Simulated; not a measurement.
# BS+ (triplet): one geometry, many settings

Aim: run BS+ (triplet) at one geometry under a spread of methods and options, and see what each costs and gives.

Method: the settings change from run to run; program: unnamed code, Gaussian basis.

8 further runs of the same task are left out: 4 that didn't finish, 4 set aside as unsound or not needed.

## (1) The system

The geometry is a PBE0/def2-TZVP stationary point (not a proven minimum).

2 atoms, charge 1, spin multiplicity 3.

Atoms are counted from 1 here; the program's logs count them from 0.

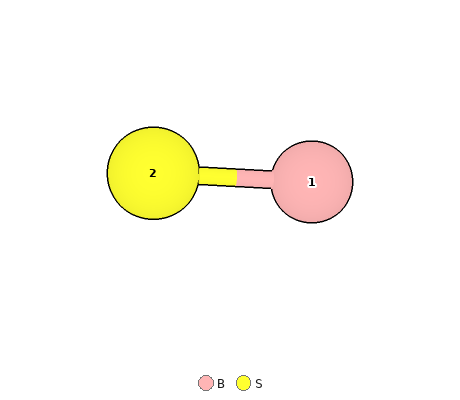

The geometry (boron pink, sulfur yellow); atoms are numbered from 1 in the order of the file.

As a file:

| atom | x (Å) | y (Å) | z (Å) |
| --- | --- | --- | --- |
| B1 | 0.0000 | 0.0000 | 0.0000 |
| S2 | 0.0000 | 0.0000 | 1.7033 |

## (2) MRCISD+Q(relaxed)(2,6)/6-31G

The input, in.yaml:

```yaml
crystal:
  periodic: [false, false, false]
  atoms:
    - {symbol: B, position_ang: [0.000000, 0.000000, 0.000000]}
    - {symbol: S, position_ang: [0.000000, 0.000000, 1.703300]}
basis:
  gaussian: {orbitals: 6-31G}
total_charge: 1
magnetization: {spin_polarized: false, initial_magnetization: 2}
correlation: {method: fic_mrcisd_q_relaxed, electrons: outside_noble_gas, active_space: {window: {electrons: 2, orbitals: 6}}}
```

Command:

```bash
> dft run in.yaml --threads 1 --pin off --events-out ev --progress --plain --max-ram 2393MiB
```

What it wrote (excerpt; [...] marks lines left out):

```text
Functional definition: HF
  name "HF"
  cite "Fock, Z. Phys. 61, 126 (1930) doi:10.1007/BF01340294"
  parent pbe
[...]
266 factors; integrals over basis functions are off by at most 1.6e-4 eV
[...]
mean field -11476.09742170 eV, -421.7388014692 hartree, gradient 2.3e-6 eV, S^2 2.000000; 5 other end points of the search recorded, 0 dependent functions left out
reference -11476.09742170 eV, -421.7388014692 hartree; 11, 9 occupied and 11, 13 virtual orbitals, 266 factors
state -11476.15672220 eV, -421.7409807225 hartree
contracted CI cycle   1: correlation 0.00000000 eV, 0.0000000000 hartree, residual 9.42e0 eV
contracted CI cycle   2: correlation -1.92878187 eV, -0.0708814263 hartree, residual 2.62e0 eV
contracted CI cycle   3: correlation -2.16529779 eV, -0.0795732260 hartree, residual 1.17e0 eV
contracted CI cycle   4: correlation -2.20964581 eV, -0.0812029858 hartree, residual 4.90e-1 eV
contracted CI cycle   5: correlation -2.21653220 eV, -0.0814560561 hartree, residual 1.73e-1 eV
contracted CI cycle   6: correlation -2.21749966 eV, -0.0814916096 hartree, residual 6.05e-2 eV
contracted CI cycle   7: correlation -2.21761877 eV, -0.0814959865 hartree, residual 2.18e-2 eV
contracted CI cycle   8: correlation -2.21763364 eV, -0.0814965333 hartree, residual 7.55e-3 eV
contracted CI cycle   9: correlation -2.21763548 eV, -0.0814966007 hartree, residual 3.08e-3 eV
contracted CI cycle  10: correlation -2.21763586 eV, -0.0814966147 hartree, residual 1.67e-3 eV
contracted CI cycle  11: correlation -2.21763597 eV, -0.0814966187 hartree, residual 8.19e-4 eV
state -11476.15672220 eV, -421.7409807225 hartree; corrected -11478.56506520 eV, -421.8294856953 hartree
Total energy: -11478.56506520 eV, -421.8294856953 hartree
```

Wall time 1.8 s (1 thread of Arm Neoverse V2, shared host).

From the report: 18 determinants; active occupations 1.00, 1.00, 0.00, 0.00, 0.00, 0.00.

## (3) BCCD(T) on ROHF/def2-SVP

The input, in.yaml:

```yaml
crystal:
  periodic: [false, false, false]
  atoms:
    - {symbol: B, position_ang: [0.000000, 0.000000, 0.000000]}
    - {symbol: S, position_ang: [0.000000, 0.000000, 1.703300]}
basis:
  gaussian: {orbitals: def2-SVP}
total_charge: 1
magnetization: {spin_polarized: false, initial_magnetization: 2}
correlation: {method: bccd_t, electrons: valence, diis_vectors: 1}
accuracy: high
scf: {omitted_lower_state_checks: [cluster_reference]}
```

Launched as before.

What it wrote (excerpt; [...] marks lines left out):

```text
Functional definition: HF
  name "HF"
  cite "Fock, Z. Phys. 61, 126 (1930) doi:10.1007/BF01340294"
  parent pbe
[...]
575 factors; integrals over basis functions are off by at most 3.6e-9 eV
[...]
mean field -11473.78947274 eV, -421.6539859093 hartree, gradient 2.7e-8 eV, S^2 2.000000; 5 other end points of the search recorded, 0 dependent functions left out
6 core orbitals not correlated: weight in the atoms' cores, before any rotation towards them, 1.000 or more for the frozen orbitals, at most 0.000 for the correlated occupied ones
reference -11473.78947274 eV, -421.6539859093 hartree; 5, 3 occupied and 21, 23 virtual orbitals, 575 factors
second order -3.82581428 eV of doubles, -0.06460167 eV of singles
cycle   1  -4.32537963 eV  change   -4.3e-1 eV  update   7.4e-2
[...]
cycle  53  -4.54674106 eV  change   4.8e-10 eV  update  7.5e-10
perturbative correction -0.21835687 eV, -0.0080244671 hartree
Total energy: -11478.55457067 eV, -421.8291000285 hartree
Checks for a lower state left out: cluster_reference
```

Run time: 1.3 s. Hardware: 1 thread of Arm Neoverse V2, shared host.

From the report: correlation -4.7651 eV; largest double amplitude 0.08.

## (4) NEVPT4(SD)(2,7)/6-31G

The input, in.yaml:

```yaml
crystal:
  periodic: [false, false, false]
  atoms:
    - {symbol: B, position_ang: [0.000000, 0.000000, 0.000000]}
    - {symbol: S, position_ang: [0.000000, 0.000000, 1.703300]}
basis:
  gaussian: {orbitals: 6-31G}
total_charge: 1
magnetization: {spin_polarized: false, initial_magnetization: 2}
correlation: {method: fic_nevpt4_sd, electrons: all, active_space: {window: {electrons: 2, orbitals: 7}}}
```

The command is unchanged.

What it wrote (excerpt; [...] marks lines left out):

```text
Functional definition: HF
  name "HF"
  cite "Fock, Z. Phys. 61, 126 (1930) doi:10.1007/BF01340294"
  parent pbe
[...]
266 factors; integrals over basis functions are off by at most 1.6e-4 eV
[...]
mean field -11476.09742170 eV, -421.7388014692 hartree, gradient 2.3e-6 eV, S^2 2.000000; 5 other end points of the search recorded, 0 dependent functions left out
reference -11476.09742170 eV, -421.7388014692 hartree; 11, 9 occupied and 11, 13 virtual orbitals, 266 factors
state -11476.15672220 eV, -421.7409807225 hartree
state -11476.15672220 eV, -421.7409807225 hartree; corrected -11478.47051637 eV, -421.8260110897 hartree
WARN: 1 active orbitals are nearly empty or full. The corrections depend on them more than the energy does, and are more stable in an active space without them
Total energy: -11478.47051637 eV, -421.8260110897 hartree
```

Run time: 1.7 s. Hardware: 1 thread of Arm Neoverse V2, shared host.

From the report: 18 determinants; active occupations 1.00, 1.00, 0.00, 0.00, 0.00, 0.00, 0.00. The report marks this result as in doubt.

## (5) CASSCF(6,8)/cc-pVDZ

The input, in.yaml:

```yaml
crystal:
  periodic: [false, false, false]
  atoms:
    - {symbol: B, position_ang: [0.000000, 0.000000, 0.000000]}
    - {symbol: S, position_ang: [0.000000, 0.000000, 1.703300]}
basis:
  gaussian: {orbitals: cc-pVDZ}
total_charge: 1
magnetization: {spin_polarized: false, initial_magnetization: 2}
correlation: {active_space: {window: {electrons: 6, orbitals: 8}}}
```

Same command.

What it wrote:

```text
Functional definition: HF
  name "HF"
  cite "Fock, Z. Phys. 61, 126 (1930) doi:10.1007/BF01340294"
  parent pbe
  exchange = exact_x
  correlation = 0
325 factors; integrals over basis functions are off by at most 1.1e-3 eV
mean field evaluation 1: about -11476.3482 eV, gradient 1.2e1 eV
mean field evaluation 2: about -11476.5538 eV, gradient 1.3e1 eV
mean field evaluation 4: about -11477.8234 eV, gradient 2.4e0 eV
mean field evaluation 8: about -11477.9276 eV, gradient 1.8e-1 eV
mean field evaluation 16: about -11477.8665 eV, gradient 3.3e0 eV
mean field evaluation 32: about -11475.1464 eV, gradient 4.8e-3 eV
mean field -11477.92816336 eV, -421.8060799844 hartree, gradient 7.2e-6 eV, S^2 2.000000; 5 other end points of the search recorded, 0 dependent functions left out
reference -11477.92816336 eV, -421.8060799844 hartree; 11, 9 occupied and 21, 23 virtual orbitals, 325 factors
state -11479.74605973 eV, -421.8728864439 hartree
Total energy: -11479.74605973 eV, -421.8728864439 hartree
```

It took 5 s on 1 thread of Arm Neoverse V2, shared host.

From the report: 3,136 determinants; active occupations 1.96, 1.96, 1.00, 0.99, 0.04, 0.02, 0.02, 0.01.

## (6) CCSD/cc-pVTZ

The input, in.yaml:

```yaml
crystal:
  periodic: [false, false, false]
  atoms:
    - {symbol: B, position_ang: [0.000000, 0.000000, 0.000000]}
    - {symbol: S, position_ang: [0.000000, 0.000000, 1.703300]}
basis:
  gaussian: {orbitals: cc-pVTZ}
total_charge: 1
magnetization: {spin_polarized: true, initial_magnetization: 2}
hamiltonian: {xc: {name: r2SCAN}}
correlation: {method: ccsd, electrons: outside_noble_gas, diis_vectors: 12}
scf: {lower_state_search: off}
output: {forces: true}
```

Launched as before.

What it wrote (excerpt; [...] marks lines left out):

```text
Functional definition: r2SCAN
  name "r2SCAN"
  cite "Furness, Kaplan, Ning, Perdew & Sun, J. Phys. Chem. Lett. 11, 8208 (2020) doi:10.1021/acs.jpclett.0c02405"
  cite "Furness, Kaplan, Ning, Perdew & Sun, J. Phys. Chem. Lett. 11, 9248 (2020) doi:10.1021/acs.jpclett.0c03077"
  parent r2scan
[...]
377 factors; integrals over basis functions are off by at most 1.4e-3 eV
[...]
mean field -11497.96685338 eV, -422.5424882599 hartree, gradient 6.8e-6 eV, S^2 2.010885; 0 other end points of the search recorded, 0 dependent functions left out
6 core orbitals not correlated: weight in the atoms' cores, before any rotation towards them, 1.000 or more for the frozen orbitals, at most 0.000 for the correlated occupied ones
reference -11478.27484780 eV, -421.8188204025 hartree; 5, 3 occupied and 53, 55 virtual orbitals, 377 factors
second order -5.14391375 eV of doubles, -0.16735488 eV of singles
cycle   1  -5.53353030 eV  change   -2.3e-1 eV  update   7.5e-2
[...]
cycle  14  -5.77831358 eV  change   -2.1e-7 eV  update   8.3e-7
[...]
Total energy: -11484.05316138 eV, -422.0311695098 hartree
Atom 0 at     0.000000     0.000000     0.000000 Å, force    -0.000000     0.000000    -0.246339 eV/Å
Atom 1 at     0.000000     0.000000     1.703300 Å, force     0.000000     0.000000     0.246339 eV/Å
Dipole moment:    -0.000000    -0.000000    -0.483561 e Å
Checks for a lower state left out: starts, cluster_reference, orbital_swaps, neighbouring_geometries, increment
```

It took 8 s on 1 thread of Arm Neoverse V2, shared host.

From the report: ⟨S²⟩ of the determinant 2.011 (pure triplet: 2.00); correlation -5.7783 eV; T1 0.012; largest double amplitude 0.07. The orbitals are Kohn-Sham ones, so correlation energy and T1 don't compare with those on Hartree-Fock orbitals.

## (7) All runs side by side

Where basis and cores are those of an earlier FCI/6-31G run (-11478.5681 eV), and the state is the same kind, the miss against it is given. † marks a result that the program doubts.

| level | correlated | functions | energy (eV) | from FCI (meV) | time |
| --- | --- | --- | --- | --- | --- |
| MRCISD+Q(relaxed)(2,6)/6-31G | outside noble gas | 22 | -11478.5651 | 3.0 | 1.8 s |
| BCCD(T) on ROHF/def2-SVP | valence | 32 | -11478.5546 |  | 1.3 s |
| NEVPT4(SD)(2,7)/6-31G † | all | 22 | -11478.4705 |  | 1.7 s |
| CASSCF(6,8)/cc-pVDZ |  | 32 | -11479.7461 |  | 5 s |
| CCSD/cc-pVTZ (on r2SCAN orbitals) | outside noble gas | 64 | -11484.0532 |  | 8 s |

## (8) Summary of results

| quantity | value |
| --- | --- |
| runs | 5 |
| quickest | BCCD(T) on ROHF/def2-SVP, 1.3 s |
| slowest | CCSD/cc-pVTZ (on r2SCAN orbitals), 8 s |

What this shows: Total energies in different bases, with other cores or another treatment of relativity can't be set against each other. CCSD/cc-pVTZ (on r2SCAN orbitals) took 6 times as long as BCCD(T) on ROHF/def2-SVP; the jobs differ in more than the method.
